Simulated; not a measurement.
# Ni: magnetic order against temperature

Nickel (Ni), cubic, space group Fm3̄m (No. 225), with a = 3.524 Å. Classical Heisenberg spins (512 of them), simulated by Monte Carlo with exchange couplings computed with PBEsol.

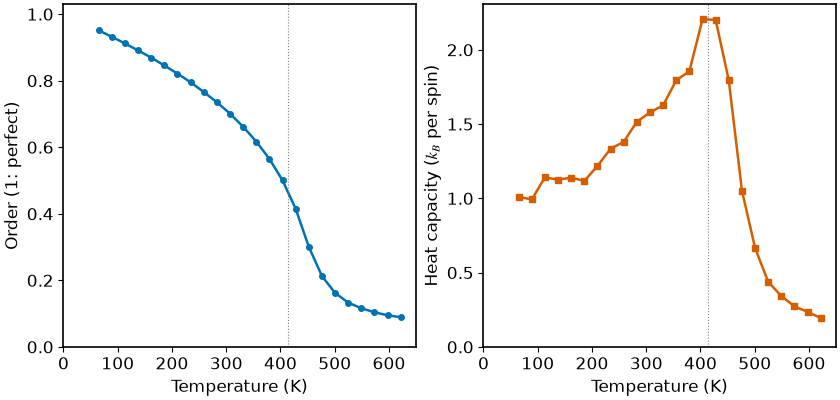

The heat capacity peaks near 414 K, where the ferromagnetic order breaks down. Mean-field theory with the same couplings puts the transition at 538 K, about 30 % higher, because it leaves out the fluctuations of neighbouring spins. The measured transition lies at 627 K. Above the peak a little order remains because the simulated piece of crystal is finite, and the scatter of the points is statistical. Towards low temperature the heat capacity tends to one k_B per spin, not to zero: the spins are classical vectors.

The run (SCF, exchange couplings and bands, from a saved state, PBEsol, spin-polarised, Ni, 1 atom, k-mesh 16×16×16, cutoff 420 eV) took 53 s on 4 threads of Arm Neoverse V2, shared host. The earlier runs whose files it reads are not counted.
